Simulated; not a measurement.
## Run report: CH7ClMgSi, single-point calculation

- system: CH7ClMgSi
- method: RKS B3LYP-D4/def2-TZVPP

The geometry is the reactant side of a reaction. The reaction was set up to form Mg1–Si5 and C2–H4 and to break Mg1–C2 and H4–Si5 (atoms counted from 1 in the order of the input); sticks are drawn by distance alone. The geometry comes from this level: PBE0-D4/def2-TZVP.

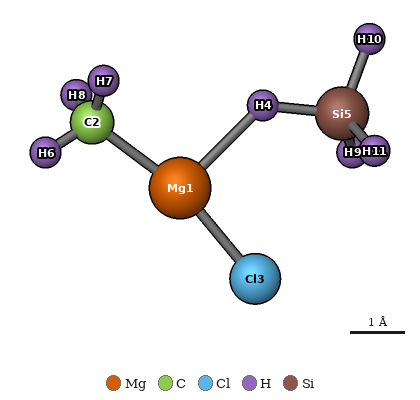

*The structure as given in the input (ball-and-stick view, seen at a tilt; atoms are numbered from 1 in the order of the input). Sticks mark near contacts.*

## Key numbers

```csv
quantity,value
outcome,converged
total energy,−27000.8622 eV
mean-field energy,−27000.5456 eV
dispersion energy,−0.3166 eV
SCF solution under orbital rotations,stable
hardware,"4 threads of Intel Xeon @ 2.50GHz, 180 GiB of memory available, shared host"
wall time,4.8 s (CPU time 17 s)
peak memory,0.5 GiB
```

## Input
```yaml
crystal:
  periodic: [false, false, false]
  atoms:
    - {symbol: Mg, position_ang: [-0.065793, -1.267416, 0.238568]}
    - {symbol: C, position_ang: [-0.127332, -0.985910, 2.288374]}
    - {symbol: Cl, position_ang: [-0.024027, -2.074231, -1.820677]}
    - {symbol: H, position_ang: [0.026198, 0.837266, -0.408591]}
    - {symbol: Si, position_ang: [0.129281, 1.418087, -1.794453]}
    - {symbol: H, position_ang: [-0.002994, -1.926889, 2.832468]}
    - {symbol: H, position_ang: [0.663627, -0.306931, 2.621572]}
    - {symbol: H, position_ang: [-1.081095, -0.550243, 2.602330]}
    - {symbol: H, position_ang: [-1.079744, 1.040018, -2.555008]}
    - {symbol: H, position_ang: [0.184714, 2.886958, -1.587131]}
    - {symbol: H, position_ang: [1.376966, 0.929392, -2.417451]}
basis:
  gaussian: {orbitals: def2-TZVPP}
hamiltonian: {xc: {name: B3LYP}, dispersion: d4}
```

Command:
```bash
dft run in.yaml --threads 4 --pin off --events-out ev --progress --plain --max-ram 9574MiB
```

## The program's output
```
Functional definition: B3LYP
  name "B3LYP"
  cite "Stephens, Devlin, Chabalowski & Frisch, J. Phys. Chem. 98, 11623 (1994) doi:10.1021/j100096a001"
  cite "Becke, Phys. Rev. A 38, 3098 (1988) doi:10.1103/PhysRevA.38.3098"
  cite "Lee, Yang & Parr, Phys. Rev. B 37, 785 (1988) doi:10.1103/PhysRevB.37.785"
  cite "Vosko, Wilk & Nusair, Can. J. Phys. 58, 1200 (1980) doi:10.1139/p80-159"
  parameter a0 = 0.2
  parameter ax = 0.72
  parameter ac = 0.81
  exchange = (1 - a0 - ax)*slater_x + ax*b88_x + a0*exact_x
  correlation = (1 - ac)*vwn_rpa_c + ac*lyp_c
1485 factors; their error is unknown
mean field evaluation 1: about -26991.1934 eV, gradient 6.2e1 eV
mean field evaluation 2: about -26978.7940 eV, gradient 8.1e1 eV
mean field evaluation 4: about -27000.4397 eV, gradient 5.4e0 eV
mean field evaluation 8: about -27000.4999 eV, gradient 4.3e-2 eV
mean field evaluation 16: about -27000.5453 eV, gradient 2.2e-5 eV
mean field -27000.54527048 eV, -992.2517370633 hartree, gradient 2.2e-5 eV, S^2 0.000000; 0 other end points of the search recorded, 0 dependent functions left out
reference -27000.54559887 eV, -992.2517491315 hartree; 28, 28 occupied and 217, 217 virtual orbitals, 1485 factors
Total energy: -27000.86218229 eV, -992.2633833573 hartree
```
